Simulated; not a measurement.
**Geometry relaxation of CH₃ClOSi (part 1 of 2)**

The run: geometry relaxation of CH₃ClOSi, SMILES [C-]#[O+].[SiH3]Cl. Method and program: RKS PBE-D4/def2-SVP.

Figures and captions count atoms from 1; the log counts them from 0 in places.

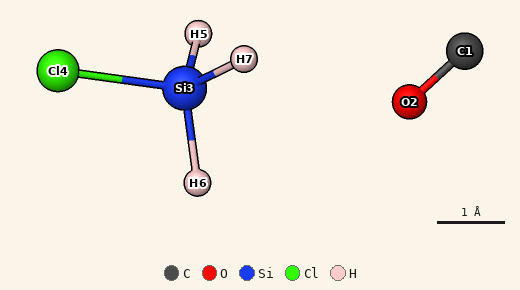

Figure 1. The input geometry (ball-and-stick view, seen at a tilt; atoms are numbered from 1 in the order of the input).

### Input file
```yaml
crystal:
  periodic: [false, false, false]
  atoms:
    - {symbol: C, position_ang: [-0.268400, 0.288100, -3.211200]}
    - {symbol: O, position_ang: [-0.256700, -0.428100, -2.341700]}
    - {symbol: Si, position_ang: [0.062800, -0.002900, 0.991700]}
    - {symbol: Cl, position_ang: [0.712500, 0.437800, 2.840400]}
    - {symbol: H, position_ang: [-1.224100, 0.655400, 0.792300]}
    - {symbol: H, position_ang: [-0.074300, -1.451000, 0.889900]}
    - {symbol: H, position_ang: [1.048300, 0.500700, 0.038600]}
basis:
  gaussian: {orbitals: def2-SVP}
hamiltonian: {xc: pbe, dispersion: d4}
relax: {f_tol: 0.03, max_steps: 250}
```

Launch command:
```bash
dft run in.yaml --threads 4 --pin off --events-out ev --progress --plain --max-ram 9574MiB
```

### What the program printed
```
Functional definition: PBE
  name "PBE"
  cite "Perdew, Burke & Ernzerhof, Phys. Rev. Lett. 77, 3865 (1996) doi:10.1103/PhysRevLett.77.3865"
  parent pbe
  parameter kappa = 0.804
  parameter beta = 0.06672455060314922
  exchange = pbe_x(kappa = kappa, mu = beta*pi^2/3)
  correlation = pbe_c(beta = beta)
866 factors; their error is unknown
mean field evaluation 1: about -23509.7084 eV, gradient 3.1e1 eV
mean field evaluation 2: about -23504.8572 eV, gradient 6.2e1 eV
mean field evaluation 4: about -23511.6889 eV, gradient 1.2e0 eV
mean field evaluation 8: about -23511.6911 eV, gradient 3.8e-2 eV
mean field evaluation 16: about -23511.6353 eV, gradient 3.6e-5 eV
mean field -23511.63525059 eV, -864.0366587003 hartree, gradient 3.6e-5 eV, S^2 0.000000; 0 other end points of the search recorded, 0 dependent functions left out
the calculation of the forces begins
reference -23511.63528156 eV, -864.0366598385 hartree; 24, 24 occupied and 55, 55 virtual orbitals, 866 factors
relax step   1: F+E_penalty+E_count = -23511.74798872 eV  Δ(F+E_penalty+E_count) = +0.000e0 eV  max|allowed force component| = 1.525e0 eV/Å  Δτ_max = 0.0000 Å  (24 SCF iters, accepted)
these checks for a lower state are left out or cut short: starts, cluster_reference, orbital_swaps, neighbouring_geometries, increment
866 factors; their error is unknown
mean field -23511.60693052 eV, -864.0356179571 hartree, gradient 1.8e-5 eV, S^2 0.000000; 0 other end points of the search recorded, 0 dependent functions left out
[... from here on the field's lines of each further geometry are left out, up to the last ...]
relax step   2: F+E_penalty+E_count = -23511.71850142 eV  Δ(F+E_penalty+E_count) = +2.949e-2 eV  max|allowed force component| = 4.767e0 eV/Å  Δτ_max = 0.1944 Å  (32 SCF iters, rejected (line search))
relax step   3: F+E_penalty+E_count = -23511.87199371 eV  Δ(F+E_penalty+E_count) = -1.240e-1 eV  max|allowed force component| = 5.869e-1 eV/Å  Δτ_max = 0.0945 Å  (33 SCF iters, accepted)
relax step   4: F+E_penalty+E_count = -23511.87177601 eV  Δ(F+E_penalty+E_count) = +2.177e-4 eV  max|allowed force component| = 9.956e-1 eV/Å  Δτ_max = 0.0656 Å  (27 SCF iters, rejected (line search))
relax step   5: F+E_penalty+E_count = -23511.87746828 eV  Δ(F+E_penalty+E_count) = -5.475e-3 eV  max|allowed force component| = 1.300e-1 eV/Å  Δτ_max = 0.0320 Å  (26 SCF iters, accepted)
relax step   6: F+E_penalty+E_count = -23511.88047452 eV  Δ(F+E_penalty+E_count) = -3.006e-3 eV  max|allowed force component| = 3.587e-2 eV/Å  Δτ_max = 0.0500 Å  (27 SCF iters, accepted)
relax step   7: F+E_penalty+E_count = -23511.88153168 eV  Δ(F+E_penalty+E_count) = -1.057e-3 eV  max|allowed force component| = 6.835e-1 eV/Å  Δτ_max = 0.0745 Å  (27 SCF iters, accepted)
relax step   8: F+E_penalty+E_count = -23511.88765802 eV  Δ(F+E_penalty+E_count) = -6.126e-3 eV  max|allowed force component| = 7.918e-2 eV/Å  Δτ_max = 0.0917 Å  (27 SCF iters, accepted)
relax step   9: F+E_penalty+E_count = -23511.88995384 eV  Δ(F+E_penalty+E_count) = -2.296e-3 eV  max|allowed force component| = 1.585e-2 eV/Å  Δτ_max = 0.0747 Å  (28 SCF iters, accepted)
relax step  10: F+E_penalty+E_count = -23511.76184721 eV  Δ(F+E_penalty+E_count) = +1.281e-1 eV  max|allowed force component| = 4.870e0 eV/Å  Δτ_max = 0.1952 Å  (31 SCF iters, rejected (line search))
relax step  11: F+E_penalty+E_count = -23511.88128354 eV  Δ(F+E_penalty+E_count) = +8.670e-3 eV  max|allowed force component| = 1.489e0 eV/Å  Δτ_max = 0.0952 Å  (33 SCF iters, rejected (line search))
relax step  12: F+E_penalty+E_count = -23511.89058060 eV  Δ(F+E_penalty+E_count) = -6.268e-4 eV  max|allowed force component| = 2.745e-1 eV/Å  Δτ_max = 0.0462 Å  (27 SCF iters, accepted)
relax step  13: F+E_penalty+E_count = -23511.89002230 eV  Δ(F+E_penalty+E_count) = +5.583e-4 eV  max|allowed force component| = 6.037e-1 eV/Å  Δτ_max = 0.0537 Å  (27 SCF iters, rejected (line search))
relax step  14: F+E_penalty+E_count = -23511.89139583 eV  Δ(F+E_penalty+E_count) = -8.152e-4 eV  max|allowed force component| = 8.086e-2 eV/Å  Δτ_max = 0.0268 Å  (28 SCF iters, accepted)
relax step  15: F+E_penalty+E_count = -23511.89212814 eV  Δ(F+E_penalty+E_count) = -7.323e-4 eV  max|allowed force component| = 1.507e-2 eV/Å  Δτ_max = 0.0500 Å  (28 SCF iters, accepted)
relax step  16: F+E_penalty+E_count = -23511.88955240 eV  Δ(F+E_penalty+E_count) = +2.576e-3 eV  max|allowed force component| = 8.373e-1 eV/Å  Δτ_max = 0.0732 Å  (27 SCF iters, rejected (line search))
relax step  17: F+E_penalty+E_count = -23511.89226266 eV  Δ(F+E_penalty+E_count) = -1.345e-4 eV  max|allowed force component| = 2.212e-1 eV/Å  Δτ_max = 0.0362 Å  (28 SCF iters, accepted)
relax step  18: F+E_penalty+E_count = -23511.89258595 eV  Δ(F+E_penalty+E_count) = -3.233e-4 eV  max|allowed force component| = 9.354e-2 eV/Å  Δτ_max = 0.0196 Å  (26 SCF iters, accepted)
relax step  19: F+E_penalty+E_count = -23511.89281659 eV  Δ(F+E_penalty+E_count) = -2.306e-4 eV  max|allowed force component| = 2.123e-3 eV/Å  Δτ_max = 0.0229 Å  (27 SCF iters, accepted)
relax step  20: F+E_penalty+E_count = -23511.89290868 eV  Δ(F+E_penalty+E_count) = -9.209e-5 eV  max|allowed force component| = 1.319e-1 eV/Å  Δτ_max = 0.0427 Å  (28 SCF iters, accepted)
relax step  21: F+E_penalty+E_count = -23511.89295401 eV  Δ(F+E_penalty+E_count) = -4.533e-5 eV  max|allowed force component| = 1.125e-1 eV/Å  Δτ_max = 0.0209 Å  (27 SCF iters, accepted)
the calculation of the forces begins
reference -23511.78033980 eV, -864.0419906304 hartree; 24, 24 occupied and 55, 55 virtual orbitals, 866 factors
relax step  22: F+E_penalty+E_count = -23511.89303185 eV  Δ(F+E_penalty+E_count) = -7.784e-5 eV  max|allowed force component| = 1.316e-3 eV/Å  Δτ_max = 0.0045 Å  (28 SCF iters, accepted)
```

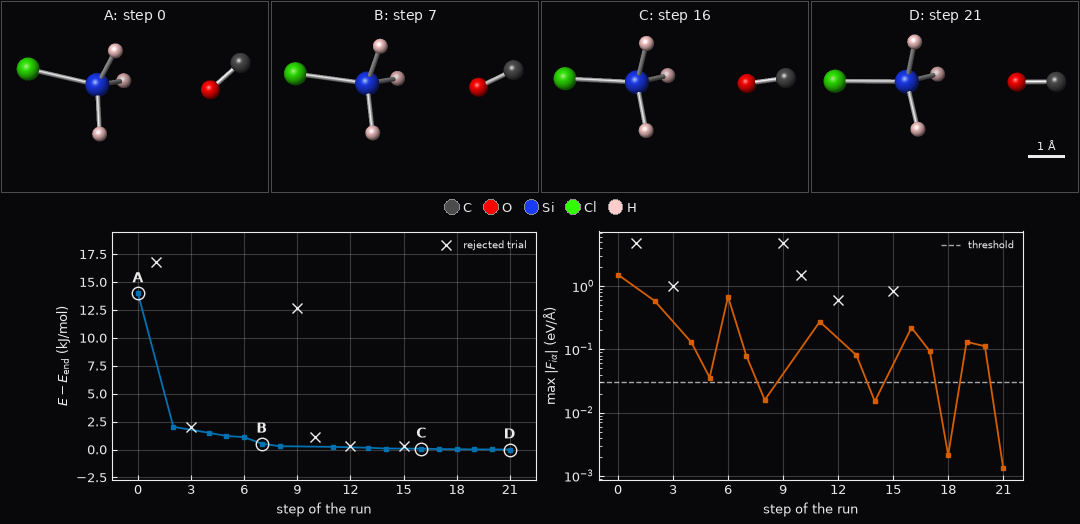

Figure 2. Frames of the relaxation (ball-and-stick view, seen at a tilt) above the curves, on which the letters mark them (the first geometry is step 0 here and step 1 in the log).

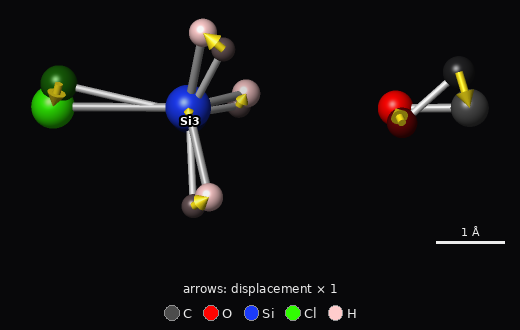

Figure 3. Start (faint) and end (solid) with the displacements as yellow arrows, at true length (ball-and-stick view, seen at a tilt). The two geometries are laid on each other by the best rigid fit. After 21 geometry steps the energy has fallen by 14.0 kJ/mol. Largest force component: 1.5 eV/Å at the start, 0.0013 eV/Å at the end. The line search rejected the trial steps at points 1, 3, 9, 10, 12, 15 (counted from 0) and went back. The atom that moves furthest after the best rigid fit is C1 (0.55 Å). By element the largest moves are C 0.55 Å, H 0.39 Å, Cl 0.39 Å, O 0.34 Å, Si 0.11 Å. Among the contacts that change: Si3–Cl4 2.008 → 2.083 Å, Si3–H5 1.459 → 1.500 Å, C1–O2 1.127 → 1.142 Å. (Atoms are counted from 1 in the order of the input.)

```
866 factors; their error is unknown
mean field -23511.78030936 eV, -864.0419895121 hartree, gradient 1.5e-5 eV, S^2 0.000000; 1 other end points of the search recorded, 0 dependent functions left out
the calculation of the forces begins
reference -23511.78033980 eV, -864.0419906304 hartree; 24, 24 occupied and 55, 55 virtual orbitals, 866 factors
Total energy: -23511.89306228 eV, -864.0461331052 hartree
Atom 0 at    -0.511897    -0.201648    -3.310516 Å, force    -0.000272    -0.000283    -0.000972 eV/Å
Atom 1 at    -0.342477    -0.140500    -2.182628 Å, force     0.000237     0.000142     0.001316 eV/Å
Atom 2 at     0.151052     0.060101     0.972509 Å, force    -0.000399    -0.000272    -0.000228 eV/Å
Atom 3 at     0.474347     0.195237     3.025830 Å, force     0.000243     0.000222     0.000264 eV/Å
Atom 4 at    -1.118403     0.784250     0.636717 Å, force    -0.000327    -0.000380    -0.000047 eV/Å
Atom 5 at     0.036905    -1.387447     0.597886 Å, force    -0.000100     0.000770    -0.000683 eV/Å
Atom 6 at     1.310573     0.690006     0.260202 Å, force     0.000618    -0.000199     0.000349 eV/Å
Dipole moment:    -0.042846    -0.018339    -0.269924 e Å
```

### Trajectory as extended XYZ (Å, eV, eV/Å), 22 frames, from step=1 to step=22
```
7
Properties=species:S:1:pos:R:3:forces:R:3 step=1 energy=-23511.74799
C    -0.2684    0.2881   -3.2112   -0.0204   1.2263  -1.5255
O    -0.2567   -0.4281   -2.3417   -0.0039  -1.2266   1.5249
Si    0.0628   -0.0029    0.9917   -0.1221  -0.0861  -0.5532
Cl    0.7125    0.4378    2.8404    0.5098   0.3495   1.4976
H    -1.2241    0.6554    0.7923   -0.7190   0.3129  -0.2210
H    -0.0743   -1.4510    0.8899   -0.1066  -0.7943  -0.1708
H     1.0483    0.5007    0.0386    0.4621   0.2182  -0.5520
7
Properties=species:S:1:pos:R:3:forces:R:3 step=2 energy=-23511.71850 accepted=F
C    -0.2188    0.1872   -3.3320   -0.5688  -2.0892   4.7612
O    -0.3482   -0.2886   -2.2420    0.5414   2.0774  -4.7673
Si    0.0781   -0.0057    1.0100    0.0435   0.0517   0.0760
Cl    0.7292    0.4504    2.9430   -0.0733  -0.0475  -0.1573
H    -1.2437    0.6320    0.7509   -0.1604   0.1186   0.0545
H    -0.0605   -1.4795    0.8515    0.0170  -0.2143   0.0616
H     1.0640    0.5043    0.0187    0.2004   0.1034  -0.0285
7
Properties=species:S:1:pos:R:3:forces:R:3 step=3 energy=-23511.87199
C    -0.2428    0.2459   -3.2640   -0.0603  -0.4108   0.5869
O    -0.3333   -0.3843   -2.3080    0.0410   0.4103  -0.5800
Si    0.0767   -0.0003    0.9961    0.0401   0.0243   0.1081
Cl    0.7135    0.4454    2.9304   -0.0276  -0.0150  -0.0325
H    -1.2455    0.6557    0.7563   -0.0723   0.0453  -0.0221
H    -0.0601   -1.4819    0.8575    0.0023  -0.0932  -0.0114
H     1.0916    0.5195    0.0318    0.0767   0.0392  -0.0490
7
Properties=species:S:1:pos:R:3:forces:R:3 step=4 energy=-23511.87178 accepted=F
C    -0.2505    0.2050   -3.2854   -0.0893  -0.5444   0.9956
O    -0.3375   -0.3316   -2.2693    0.0669   0.5394  -0.9950
Si    0.0799   -0.0024    0.9932    0.0344   0.0252   0.0755
Cl    0.7038    0.4401    2.9351   -0.0416  -0.0254  -0.0708
H    -1.2440    0.6542    0.7435   -0.0194   0.0188  -0.0039
H    -0.0541   -1.4871    0.8484    0.0073  -0.0340  -0.0007
H     1.1025    0.5218    0.0345    0.0419   0.0204  -0.0006
7
Properties=species:S:1:pos:R:3:forces:R:3 step=5 energy=-23511.87747
C    -0.2644    0.2280   -3.2544    0.0054   0.0535  -0.1249
O    -0.3426   -0.3711   -2.2863   -0.0235  -0.0538   0.1300
Si    0.0847    0.0010    0.9891    0.0193   0.0113   0.0376
Cl    0.6877    0.4367    2.9354   -0.0208  -0.0109  -0.0158
H    -1.2361    0.6629    0.7304   -0.0031   0.0047  -0.0144
H    -0.0495   -1.4847    0.8426    0.0051  -0.0118  -0.0108
H     1.1204    0.5271    0.0433    0.0177   0.0071  -0.0018
```

The run behind this (7 atoms in its input) took 14 s of wall time on 4 threads of Intel Xeon Platinum 8488C. The host was shared with other jobs. The program was a development build.
